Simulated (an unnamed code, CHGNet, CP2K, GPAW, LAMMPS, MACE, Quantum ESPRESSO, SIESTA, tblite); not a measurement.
## Glassy 63SiO2-14B2O3-11Na2O-11CaO (mol %) (111 atoms) in Quantum ESPRESSO

How do the settings of Quantum ESPRESSO change the result for glassy 63SiO2-14B2O3-11Na2O-11CaO (mol %) (111 atoms)? A plane-wave run serves as the yardstick.

Calculated with Quantum ESPRESSO 7.5; the method is named at each step.

**1. The structure**

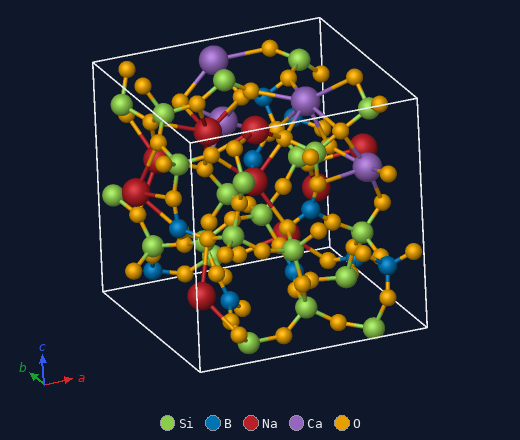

Start, viewed from a free direction; silicon green, boron blue, sodium red, calcium purple, oxygen orange. Some periodic images of atoms are drawn too.

The cell holds 111 atoms: 22 Si, 10 B, 8 Na, 4 Ca and 67 O. Its edges and angles: a = 11.245 Å, b = 11.245 Å, c = 11.245 Å, α = 90.0°, β = 90.0°, γ = 90.0°. 111 atoms (22 Si, 10 B, 8 Na, 4 Ca, 67 O) placed at random at 2.33 g/cm³, melted at 3000 K for 20 ps at fixed volume with the Buckingham and Coulomb pair potential of Guillot and Sator (Geochim. Cosmochim. Acta 71, 1249 (2007)) with the boron terms of Wang et al. (J. Non-Cryst. Solids 498, 294 (2018)). Quenched from 3000 K to 300 K at 30 K/ps and fixed volume, held 10 ps at zero pressure.

The yardstick, on the same geometry:

- method: Kohn-Sham DFT, PBE, PAW, plane waves (unnamed code); cutoff 420 eV, Γ point, fermi-dirac smearing of 0.05 eV; PAW set soft_2
- r.m.s. force component: 1.143 eV/Å
- longest force: 6.146 eV/Å
- pressure: -1.458 GPa
- gap (highest filled to lowest empty level): 2.191 eV
- SCF cycles: 11
- time: 26 s on 8 threads of Arm Neoverse N1, shared host
- CPU time: 3.2 min

**2. PBE, sssp-1.3.0-efficiency, 60/480 Ry**

Method: Kohn-Sham DFT, PBE, SSSP efficiency 1.3.0 pseudopotentials, plane waves.

The input, pw.in:

```
&control
  calculation = 'scf'
  pseudo_dir = './pseudo'
  outdir = './tmp'
  disk_io = 'none'
  tprnfor = .true.
  tstress = .true.
/
&system
  ibrav = 0
  nat = 111
  ntyp = 5
  ecutwfc = 60
  ecutrho = 480
  nosym = .true.
  occupations = 'smearing'
  smearing = 'fd'
  degauss = 0.003675
/
&electrons
  conv_thr = 5.5e-07
  electron_maxstep = 100
  mixing_beta = 0.4
  mixing_mode = 'plain'
  diagonalization = 'david'
/
ATOMIC_SPECIES
Si 28.085 Si.upf
B 10.810 B.upf
Na 22.990 Na.upf
Ca 40.078 Ca.upf
O 15.999 O.upf
CELL_PARAMETERS angstrom
11.24538 0.00000 0.00000
0.00000 11.24538 0.00000
0.00000 0.00000 11.24538
ATOMIC_POSITIONS crystal
Si 0.10580 0.39661 0.74610
Si 0.54800 0.17660 0.11443
Si 0.86451 0.31643 0.33032
Si 0.28312 0.15957 0.01654
Si 0.82638 0.81461 0.91517
Si 0.70662 0.57079 0.60253
Si 0.48825 0.14596 0.38647
Si 0.84081 0.45137 0.09280
Si 0.12863 0.75659 0.25888
Si 0.40711 0.60148 0.98269
Si 0.64957 0.25713 0.74084
Si 0.07243 0.88747 0.84000
Si 0.51722 0.53520 0.39765
Si 0.25348 0.51678 0.34007
Si 0.03873 0.93760 0.43426
Si 0.49213 0.82475 0.39133
Si 0.78731 0.04953 0.02098
Si 0.42232 0.83930 0.13049
Si 0.89312 0.25690 0.88635
Si 0.23095 0.14803 0.49638
Si 0.15056 0.63720 0.87238
Si 0.25294 0.06391 0.75520
B 0.20026 0.94572 0.07237
B 0.08871 0.38017 0.47590
B 0.97875 0.67962 0.07067
B 0.67749 0.99006 0.44754
B 0.63930 0.30577 0.47724
B 0.60631 0.42933 0.17033
B 0.61437 0.69818 0.83431
B 0.30943 0.40490 0.11015
B 0.85869 0.98363 0.59734
B 0.86524 0.06373 0.27388
Na 0.73894 0.82206 0.16906
Na 0.37878 0.73130 0.71758
Na 0.41129 0.30417 0.86948
Na 0.00324 0.60564 0.57089
Na 0.10308 0.20018 0.24157
Na 0.20748 0.86145 0.58555
Na 0.41574 0.35713 0.62485
Na 0.86092 0.77722 0.36541
Ca 0.71504 0.49512 0.86868
Ca 0.53936 0.95717 0.65282
Ca 0.89040 0.29423 0.61734
Ca 0.52057 0.98148 0.91420
O 0.26965 0.43710 0.22355
O 0.41773 0.85395 0.27301
O 0.41163 0.86059 0.50450
O 0.13208 0.98643 0.75216
O 0.66693 0.13138 0.04099
O 0.87634 0.35505 0.99139
O 0.36224 0.96999 0.76738
O 0.13965 0.48215 0.42052
O 0.95728 0.00476 0.33845
O 0.57614 0.07723 0.47773
O 0.62432 0.88668 0.39780
O 0.34636 0.12783 0.41695
[... 51 atom lines left out ...]
O 0.74401 0.97085 0.55632
O 0.51955 0.67928 0.39149
O 0.52972 0.62071 0.90521
O 0.93475 0.85294 0.81914
K_POINTS gamma
```

Started as:

```bash
$ OMP_NUM_THREADS=1 mpirun -np 4 pw.x -in pw.in > output.txt
```

The log of the run:

```text
Program PWSCF
     gamma-point specific algorithms are used
     one sub-group per band group will be used
     scalapack distributed-memory algorithm (size of sub-group:  2*  2 procs)
     Parallelization info
     sticks:   dense  smooth     PW     G-vecs:    dense   smooth      PW
     Min        4312    2158    540               426163   150626   18852
     Max        4316    2160    541               426168   150628   18857
     Sum       17257    8637   2161              1704661   602509   75421
     bravais-lattice index     =            0
     lattice parameter (alat)  =      21.2507  a.u.
     unit-cell volume          =    9596.6357 (a.u.)^3
     number of atoms/cell      =          111
     number of atomic types    =            5
     number of electrons       =       632.00
     number of Kohn-Sham states=          379
     kinetic-energy cutoff     =      60.0000  Ry
     charge density cutoff     =     480.0000  Ry
     scf convergence threshold =      5.5E-07
     mixing beta               =       0.4000
     number of iterations used =            8  plain     mixing
     Exchange-correlation= SLA  PW   PBX  PBC
                           (   1   4   3   4   0   0   0)
     crystal axes: (cart. coord. in units of alat)
               a(1) = (   1.000000   0.000000   0.000000 )
               a(2) = (   0.000000   1.000000   0.000000 )
               a(3) = (   0.000000   0.000000   1.000000 )
     reciprocal axes: (cart. coord. in units 2 pi/alat)
               b(1) = (  1.000000  0.000000  0.000000 )
               b(2) = (  0.000000  1.000000  0.000000 )
               b(3) = (  0.000000  0.000000  1.000000 )
     PseudoPot. # 1 for Si:
     Pseudo is Ultrasoft + core correction, Zval =  4.0
     PseudoPot. # 2 for B :
     Pseudo is Ultrasoft + core correction, Zval =  3.0
     PseudoPot. # 3 for Na:
     Pseudo is Ultrasoft, Zval =  9.0
     PseudoPot. # 4 for Ca:
     Pseudo is Ultrasoft + core correction, Zval = 10.0
     PseudoPot. # 5 for O :
     Pseudo is Projector augmented-wave + core cor, Zval =  6.0
     atomic species   valence    mass     pseudopotential
     Si                4.00    28.08500     Si( 1.00)
     B                 3.00    10.81000     B ( 1.00)
     Na                9.00    22.99000     Na( 1.00)
     Ca               10.00    40.07800     Ca( 1.00)
     O                 6.00    15.99900     O ( 1.00)
     No symmetry found
   Cartesian axes
     number of k points=     1  Fermi-Dirac smearing, width (Ry)=  0.0037
                       cart. coord. in units 2pi/alat
        k(    1) = (   0.0000000   0.0000000   0.0000000), wk =   2.0000000
     Dense  grid:   852331 G-vectors     FFT dimensions: ( 150, 150, 150)
     Smooth grid:   301255 G-vectors     FFT dimensions: ( 108, 108, 108)
     Initial potential from superposition of free atoms
     starting charge     631.9126, renormalised to     632.0000
     Starting wfcs are  476 randomized atomic wfcs
     Self-consistent Calculation
     iteration #  1     ecut=    60.00 Ry     beta= 0.40
     total energy              =   -4173.73623053 Ry
     estimated scf accuracy    <      26.11713935 Ry
     iteration #  2     ecut=    60.00 Ry     beta= 0.40
     total energy              =   -4179.78879808 Ry
     estimated scf accuracy    <       1.12359071 Ry
     iteration #  3     ecut=    60.00 Ry     beta= 0.40
     total energy              =   -4179.86739636 Ry
     estimated scf accuracy    <       0.43731221 Ry
     iteration #  4     ecut=    60.00 Ry     beta= 0.40
     total energy              =   -4179.90304540 Ry
     estimated scf accuracy    <       0.08267225 Ry
     iteration #  5     ecut=    60.00 Ry     beta= 0.40
     c_bands:  1 eigenvalues not converged
     total energy              =   -4179.90687479 Ry
     estimated scf accuracy    <       0.02892071 Ry
     iteration #  6     ecut=    60.00 Ry     beta= 0.40
     total energy              =   -4179.90598968 Ry
     estimated scf accuracy    <       0.00571294 Ry
     iteration #  7     ecut=    60.00 Ry     beta= 0.40
     total energy              =   -4179.90819098 Ry
     estimated scf accuracy    <       0.00084435 Ry
     iteration #  8     ecut=    60.00 Ry     beta= 0.40
     total energy              =   -4179.90827731 Ry
     estimated scf accuracy    <       0.00009466 Ry
     iteration #  9     ecut=    60.00 Ry     beta= 0.40
     total energy              =   -4179.90831155 Ry
     estimated scf accuracy    <       0.00000380 Ry
     iteration # 10     ecut=    60.00 Ry     beta= 0.40
     total energy              =   -4179.90831454 Ry
     estimated scf accuracy    <       0.00000061 Ry
     iteration # 11     ecut=    60.00 Ry     beta= 0.40
     End of self-consistent calculation
          k = 0.0000 0.0000 0.0000 ( 37711 PWs)   bands (ev):
   -47.4305 -47.1796 -47.0724 -47.0505 -47.0223 -46.8185 -46.7494 -46.0599
   -35.0062 -34.7542 -34.4954 -34.2104 -19.4495 -19.3855 -19.2692 -19.1331
   -19.0890 -19.0800 -19.0729 -19.0040 -19.0004 -18.9869 -18.9777 -18.9678
   -18.9294 -18.9139 -18.8613 -18.7882 -18.7368 -18.7274 -18.6959 -18.6610
   -18.5976 -18.1023 -18.0265 -17.9463 -17.5261 -17.3673 -17.1531 -17.1110
   -17.0088 -16.9398 -16.8090 -16.8009 -16.7422 -16.6603 -16.5544 -16.4782
   -16.3876 -16.3180 -16.2826 -16.2003 -16.1363 -16.0967 -16.0423 -16.0277
   -15.9487 -15.9276 -15.8373 -15.8054 -15.7973 -15.7310 -15.7231 -15.6894
   -15.6689 -15.6470 -15.6052 -15.5976 -15.5826 -15.5559 -15.5034 -15.4252
   -15.3830 -15.3583 -15.2924 -15.2727 -15.2013 -15.1646 -15.1532 -15.1120
   -15.0930 -15.0750 -15.0468 -15.0041 -14.9976 -14.9321 -14.9031 -14.7842
   -14.7416 -14.5766 -14.4973 -14.4629 -14.3481 -14.2652 -14.2249 -14.0979
[...]
10.1437  10.1965  10.2241  10.2749  10.3069  10.3564  10.4559  10.4873
    10.5412  10.5503  10.6076  10.6426  10.7073  10.7385  10.8204  10.8737
    10.8920  10.9490  10.9996  11.0619  11.1603  11.1922  11.2479  11.2615
    11.3039  11.3395  11.3572  11.4149  11.4718  11.5139  11.5495  11.6053
    11.6175  11.6546  11.6930  11.7204  11.8084  11.8466  11.8703  11.8867
    11.9114  11.9650  11.9822
     the Fermi energy is     6.1475 ev
!    total energy              =   -4179.90831568 Ry
     estimated scf accuracy    <       0.00000007 Ry
     smearing contrib. (-TS)   =      -0.00000000 Ry
     internal energy E=F+TS    =   -4179.90831568 Ry
     The total energy is F=E-TS. E is the sum of the following terms:
     one-electron contribution =   -2015.04094508 Ry
     hartree contribution      =    1320.80581181 Ry
     xc contribution           =    -837.05418397 Ry
     ewald contribution        =   -2012.16039806 Ry
     one-center paw contrib.   =    -636.45860036 Ry
     convergence has been achieved in  11 iterations
     Forces acting on atoms (cartesian axes, Ry/au):
     atom    1 type  1   force =     0.15471287    0.03214532    0.01106320
     atom    2 type  1   force =     0.00086100   -0.00797541    0.04509159
     atom    3 type  1   force =     0.00017627   -0.01292224    0.04325303
     atom    4 type  1   force =     0.01406692   -0.02417849   -0.00234064
     atom    5 type  1   force =     0.03189775   -0.05993552   -0.00484935
     atom    6 type  1   force =     0.11062743    0.09507284   -0.02504225
     atom    7 type  1   force =     0.03808117    0.02342865    0.00888863
     atom    8 type  1   force =     0.03669510    0.07517896    0.04536626
     atom    9 type  1   force =     0.02308269    0.03911375   -0.18317351
     atom   10 type  1   force =     0.04737041    0.10505625    0.00835222
     atom   11 type  1   force =    -0.23940035    0.01258994   -0.02436626
     atom   12 type  1   force =     0.08729535   -0.00260722    0.07701743
[...]
atom  107 type  5   force =     0.02063932   -0.00494051    0.00330752
     atom  108 type  5   force =    -0.01950704   -0.04071184    0.03830634
     atom  109 type  5   force =     0.00097074    0.00384832   -0.02229986
     atom  110 type  5   force =    -0.01567438   -0.05386240    0.02534439
     atom  111 type  5   force =    -0.06059853   -0.00932825    0.00213914
     Total force =     0.812841     Total SCF correction =     0.000496
     Computing stress (Cartesian axis) and pressure
          total   stress  (Ry/bohr**3)                   (kbar)     P=      -14.63
  -0.00016511  -0.00009769   0.00007163          -24.29      -14.37       10.54
  -0.00009769  -0.00004286  -0.00001097          -14.37       -6.31       -1.61
   0.00007163  -0.00001097  -0.00009032           10.54       -1.61      -13.29
     Message from routine punch:
     Nothing written, as per user request (disk_io='none')
```

Banners, paths, timers and routine set-up lines are dropped from the logs unmarked, and long logs keep their key lines alone; longer cuts are marked.

Compared with the plane-wave run:

```yaml
r_m_s_force_component: 1.145 eV/Å
r_m_s_difference_of_force_components: 29.31 meV/Å
longest_difference_of_force_vectors: 120.2 meV/Å
force_difference_over_r_m_s_force: 2.564 %
slope_of_forces_against_the_reference_s: 1.001
correlation_of_force_components: 0.9997
spacing_of_highest_filled_and_lowest_empty_level: 2.198 eV
gap_difference: 0.0074 eV
pressure: -1.463 GPa
pressure_difference: -0.0052 GPa
```

Length of the force difference by element (eV/Å):

```csv
element,atoms,mean,most
B,10,0.022,0.032
Ca,4,0.0047,0.006
Na,8,0.017,0.026
O,67,0.055,0.12
Si,22,0.030,0.060
```

Levels nearest the highest filled one (eV from it): -1.39, -1.35, -1.31, -1.17, -1.09, -1.04, -0.85, -0.52, -0.24, -0.21, -0.15, 0.00, 2.20, 3.05, 3.43, 3.60, 3.82, 3.88, 3.99, 4.04, 4.26, 4.35, 4.46, 4.51.

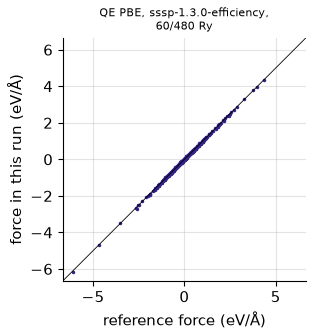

Force components against those of the reference; the line marks equality.

The surroundings of O48, picked at random, nearest first, numbered as they follow in the input and with coordinates relative to it.

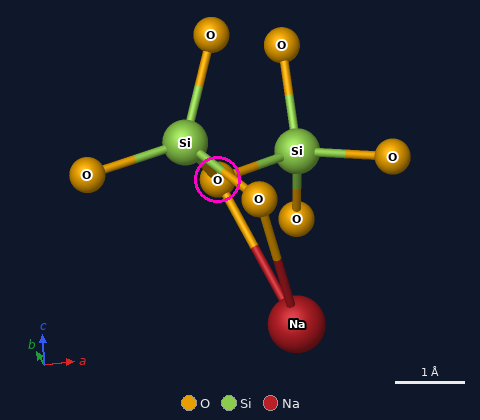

The atoms of the table, within 2.8 Å (arrows a, b, c point along x, y, z); some may hide others; the central atom is ringed.

```csv
atom,x,y,z,distance (Å),Fx,Fy,Fz (eV/Å)
O48,0.00,0.00,0.00,0.00,-1.12,0.19,-1.39
Si22,1.36,0.87,0.03,1.61,1.46,-1.34,0.88
Si12,-0.67,-1.11,0.99,1.63,2.24,-0.07,1.98
Na38,0.85,-1.41,-1.87,2.49,0.71,0.09,0.16
O71,-0.14,-0.62,2.45,2.53,-0.70,-0.43,-0.46
O64,0.16,-2.50,0.47,2.55,0.30,-0.62,-1.11
O51,2.59,-0.18,0.17,2.60,0.16,0.45,-0.82
O88,1.35,1.79,1.38,2.64,0.26,1.10,0.91
O62,1.48,1.80,-1.32,2.68,0.24,0.16,1.22
O111,-2.22,-1.50,0.75,2.78,-1.56,-0.24,0.06
```

Forces lie 2.6 % from the reference's.

**3. PBE, sssp-1.3.0-efficiency, 25/200 Ry**

Method: Kohn-Sham DFT, PBE, SSSP efficiency 1.3.0 pseudopotentials, plane waves.

pw.in, as its differences from that of step 2:

```diff
@@ -12,4 +12,4 @@
   ntyp = 5
-  ecutwfc = 60
-  ecutrho = 480
+  ecutwfc = 25
+  ecutrho = 200
   nosym = .true.
```

Started as:

```bash
$ OMP_NUM_THREADS=1 mpirun -np 2 pw.x -in pw.in > output.txt
```

The log of the run:

```text
[banner, memory and clock lines left out]
Program PWSCF
     gamma-point specific algorithms are used
     bravais-lattice index     =            0
     lattice parameter (alat)  =      21.2507  a.u.
     unit-cell volume          =    9596.6357 (a.u.)^3
     number of atoms/cell      =          111
     number of atomic types    =            5
     number of electrons       =       632.00
     number of Kohn-Sham states=          379
     kinetic-energy cutoff     =      25.0000  Ry
[... lines left out ...]
     scf convergence threshold =      5.5E-07
[... lines left out ...]
     number of k points=     1  Fermi-Dirac smearing, width (Ry)=  0.0037
[... lines left out ...]
     total energy              =   -4161.72994858 Ry
[... lines left out ...]
     total energy              =   -4164.73596383 Ry
[... lines left out ...]
     total energy              =   -4164.72024396 Ry
[... lines left out ...]
     total energy              =   -4164.74084736 Ry
[... lines left out ...]
     total energy              =   -4164.74085004 Ry
[... lines left out ...]
   -47.6229 -47.3589 -47.2629 -47.2382 -47.2151 -47.0086 -46.9333 -46.2492
   -34.9433 -34.6892 -34.4519 -34.1770 -19.5404 -19.4744 -19.3587 -19.2085
   -19.1659 -19.1652 -19.1564 -19.0910 -19.0849 -19.0732 -19.0620 -19.0551
[...]
11.3191  11.3485  11.3645  11.4164  11.4644  11.5052  11.5522  11.6149
    11.6185  11.6721  11.7026  11.7311  11.8294  11.8478  11.8770  11.9029
    11.9443  11.9866  11.9946
     the Fermi energy is     6.1087 ev
!    total energy              =   -4164.74085064 Ry
     estimated scf accuracy    <       0.00000019 Ry
     smearing contrib. (-TS)   =      -0.00000000 Ry
     internal energy E=F+TS    =   -4164.74085064 Ry
     The total energy is F=E-TS. E is the sum of the following terms:
     one-electron contribution =   -1985.93286003 Ry
     hartree contribution      =    1304.73732215 Ry
     xc contribution           =    -833.77576065 Ry
     ewald contribution        =   -2012.16040463 Ry
     one-center paw contrib.   =    -637.60914748 Ry
     convergence has been achieved in  10 iterations
     Forces acting on atoms (cartesian axes, Ry/au):
     atom    1 type  1   force =     0.15481527    0.03306387    0.01176498
     atom    2 type  1   force =     0.00136536   -0.00602123    0.04772554
     atom    3 type  1   force =    -0.00099869   -0.01365142    0.04335198
[...]
atom  110 type  5   force =    -0.00159918   -0.04790103    0.01397792
     atom  111 type  5   force =    -0.06462292   -0.01357957   -0.00082060
     Total force =     0.810909     Total SCF correction =     0.000994
     Computing stress (Cartesian axis) and pressure
          total   stress  (Ry/bohr**3)                   (kbar)     P=     -906.36
  -0.00621886  -0.00007385   0.00006975         -914.83      -10.86       10.26
  -0.00007385  -0.00612658  -0.00000575          -10.86     -901.25       -0.85
   0.00006975  -0.00000575  -0.00613856           10.26       -0.85     -903.01
     Message from routine punch:
     Nothing written, as per user request (disk_io='none')
```

Against the reference:

```yaml
r_m_s_force_component: 1.143 eV/Å
r_m_s_difference_of_force_components: 123.5 meV/Å
longest_difference_of_force_vectors: 594.2 meV/Å
force_difference_over_r_m_s_force: 10.81 %
slope_of_forces_against_the_reference_s: 0.9934
correlation_of_force_components: 0.9942
spacing_of_highest_filled_and_lowest_empty_level: 2.025 eV
gap_difference: -0.1656 eV
pressure: -90.64 GPa
pressure_difference: -89.18 GPa
energy_less_the_same_level_run_s: 1859 meV/atom
r_m_s_force_difference_from_the_same_level_run: 113 meV/Å
```

This is a coarse setting, run to see what it loses.

Against the first run (2.6 %), the force difference from the reference is 11 %: the cutoff matters here.

**4. The ladder**

Differences are against the plane-wave reference, forces as r.m.s. over components; share is that over the reference's r.m.s. force, slope the least-squares factor from reference forces to these. Total energies of different programs have different zeros and aren't compared.

```csv
run,"Δ force, r.m.s. (meV/Å)",share (%),slope,Δ pressure (GPa),Δ gap (eV),cores,CPU time,memory (GiB)
reference,-,-,-,-,-,8,3.2 min,2.1
"QE PBE, sssp-1.3.0-efficiency, 60/480 Ry",29.3,2.56,1.001,-0.0052,0.0074,4,-,-
"QE PBE, sssp-1.3.0-efficiency, 25/200 Ry (coarse)",124,10.8,0.993,-89.2,-0.166,2,-,-
```

Rows marked coarse were listed beforehand as settings not expected to be converged; some can still land near the reference.

CPU time is summed over cores on a shared host, where runs went side by side, so it is rough.

Within one program, basis, potentials and functional, energies share a zero. Each run against its twin at the usual cutoff or grid and solver:

```csv
run,twin,Δ energy (meV/atom),"Δ force, r.m.s. (meV/Å)"
"QE PBE, sssp-1.3.0-efficiency, 25/200 Ry","sssp-1.3.0-efficiency, 60/480 Ry",1859,113
```

**5. Results**

```
nearest in forces : QE PBE, sssp-1.3.0-efficiency, 60/480 Ry, 2.6 %
```

PBE on plane waves or a grid with other potentials, cutoffs or grids, coarse settings apart, differs from the reference by 2.6 % (QE PBE, sssp-1.3.0-efficiency, 60/480 Ry) of the r.m.s. force; this holds the reference's own error, so differences of a few per cent don't tell which side is nearer the exact PBE result (QE's 60 Ry are 816 eV, against the reference's 420 eV). Runs with settings chosen to be coarse differ by 11 % (QE PBE, sssp-1.3.0-efficiency, 25/200 Ry), their programs' other errors included. At the same functional, gaps differ from the reference's 2.19 eV by between -0.17 and +0.01 eV. In pressure, QE PBE, sssp-1.3.0-efficiency, 25/200 Ry misses by -89.2 GPa, at the same functional; a cutoff this low leaves a large Pulay stress. The quench rate of 30 K/ps is many orders above laboratory rates, so the cell is likely richer in defects and strain than a real sample. The network of bonds at the start is that of the classical potential that made the cell, and needn't be the one that DFT or experiment would give. The electronic-structure runs sample only Γ, in a cell whose shortest periodic width is 11 Å.

[Also dropped from logs without a mark: logging warnings of Python, and SIESTA's first energy breakdown and zero terms.]

[Logs are printed without paths, hosts, clocks, repeated set-up lines and the standing remarks that a program may print on its own settings, such as how far it seeks lower states.]

[Hosts, paths, dates, database ids (printed as entryN), source tags and the programs' standing remarks are cut or masked in the printed files.]
